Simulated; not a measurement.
# AlBH (doublet): inputs that go wrong at distance Al2–H3 = 1.792 Å

2 inputs are run for AlBH (doublet) as typed; the log has to tell whether the result can be used and what must change.

Program: an electronic-structure code, Gaussian basis. Level of theory: the settings change from run to run. These are calculated values, not measurements.

22 further runs of the same task are left out: 4 for a known fault of the program, 13 that didn't finish, 5 set aside as unsound or not needed.

## Step 1: The system

The geometry derives from a PBE0/def2-TZVP stationary point (not a proven minimum). One bond is set to the value named and the two fragments are kept rigid.

3 atoms, charge 0, spin multiplicity 2.

Atoms are counted from 1 here; the program's logs count them from 0.

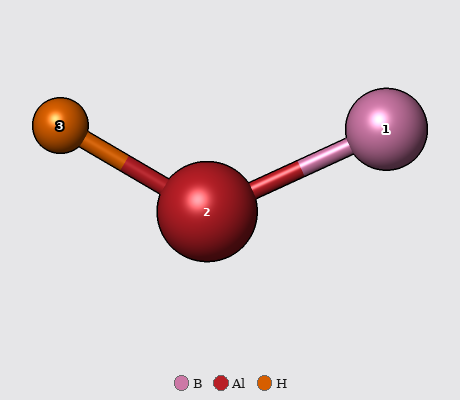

The geometry (boron pink, aluminium red, hydrogen orange); atoms are numbered from 1 in the order of the file.

As a file:

```csv
atom,x (Å),y (Å),z (Å)
B1,0.0000,-0.1351,1.5192
Al2,0.0000,0.1005,-0.5440
H3,0.0000,-1.2418,-1.7312
```

## Step 2: Attempt 1

The input, in.yaml:

```yaml
crystal:
  periodic: [false, false, false]
  atoms:
    - {symbol: B, position_ang: [0.000000, -0.135088, 1.519205]}
    - {symbol: Al, position_ang: [0.000000, 0.100517, -0.544044]}
    - {symbol: H, position_ang: [0.000000, -1.241824, -1.731219]}
basis:
  gaussian: {orbitals: 6-31G}
magnetization: {spin_polarized: false, initial_magnetization: 1}
correlation: {method: fic_mrcisd_q, electrons: outside_noble_gas, active_space: {window: {electrons: 3, orbitals: 3}, states: [{multiplicity: 2, weights: [1, 1]}], root: 2}}
accuracy: high
scf: {lower_state_search: full}
```

Run with:

```
> dft run in.yaml --threads 1 --pin off --events-out ev --progress --plain --max-ram 2393MiB
```

The log of the run:

```text
Error: the active space averages no state 2, counted from zero
```

Run time: 0.03 s. Hardware: 1 thread of Arm Neoverse V2, shared host.

**Diagnosis.** The run was refused. The root asked for lies beyond the states averaged. Cure: average more states or name a lower root.

## Step 3: Attempt 2

The input, in.yaml:

```yaml
crystal:
  periodic: [false, false, false]
  atoms:
    - {symbol: B, position_ang: [0.000000, 0.400517, -0.494044]}
    - {symbol: Al, position_ang: [0.000000, 0.100517, -0.544044]}
    - {symbol: H, position_ang: [0.000000, -1.241824, -1.731219]}
basis:
  gaussian: {orbitals: def2-SVPD}
magnetization: {spin_polarized: false, initial_magnetization: 1}
correlation: {method: mp2, electrons: all}
```

Launched as before.

The log of the run:

```text
Functional definition: HF
  name "HF"
  cite "Fock, Z. Phys. 61, 126 (1930) doi:10.1007/BF01340294"
  parent pbe
  exchange = exact_x
  correlation = 0
494 factors; integrals over basis functions are off by at most 5.7e-4 eV
mean field evaluation 1: about -6435.8732 eV, gradient 4.7e1 eV
mean field evaluation 2: about -6436.3879 eV, gradient 4.7e1 eV
mean field evaluation 4: about -6439.0794 eV, gradient 1.7e0 eV
mean field evaluation 8: about -6439.0876 eV, gradient 1.7e-1 eV
mean field evaluation 16: about -6438.9912 eV, gradient 4.9e0 eV
mean field evaluation 32: about -6439.0644 eV, gradient 2.5e0 eV
a density is far from that of the atoms, so the factors are made again for it
545 factors; integrals over basis functions are off by at most 5.4e-4 eV
mean field evaluation 64: about -6438.9917 eV, gradient 4.9e0 eV
mean field -6439.08825881 eV, -236.6321289406 hartree, gradient 1.6e-6 eV, S^2 0.750000; 6 other end points of the search recorded, 0 dependent functions left out
mean field evaluation 96: about -6439.2091 eV, gradient 5.6e-1 eV
mean field evaluation 128: about -6439.2026 eV, gradient 2.9e-4 eV
reference -6439.08825881 eV, -236.6321289406 hartree; 10, 9 occupied and 42, 43 virtual orbitals, 545 factors
second order -4.78315576 eV of doubles, -0.07298421 eV of singles
Total energy: -6443.94439878 eV, -236.8105887929 hartree
```

Wall time 1.9 s (1 thread of Arm Neoverse V2, shared host).

What is wrong: The run converged, which proves nothing about the input. One atom lies on top of another. The shortest distance is 0.30 Å, against 1.79 Å in the geometry of step 1. Its energy belongs to another geometry. Fix: restore its position.

## Step 4: How the runs ended

```csv
attempt,level,ended,cause,time
1,"MRCISD+Q(3,3)/6-31G",refused,the root asked for lies beyond the states averaged,0.03 s
2,MP2 on ROHF/def2-SVPD,converged,one atom lies on top of another,1.9 s
```

1 refused, 1 converged. The input that converges on a wrong geometry or spin is the dangerous one: no error points at it, so geometry and ⟨S²⟩ have to be checked.
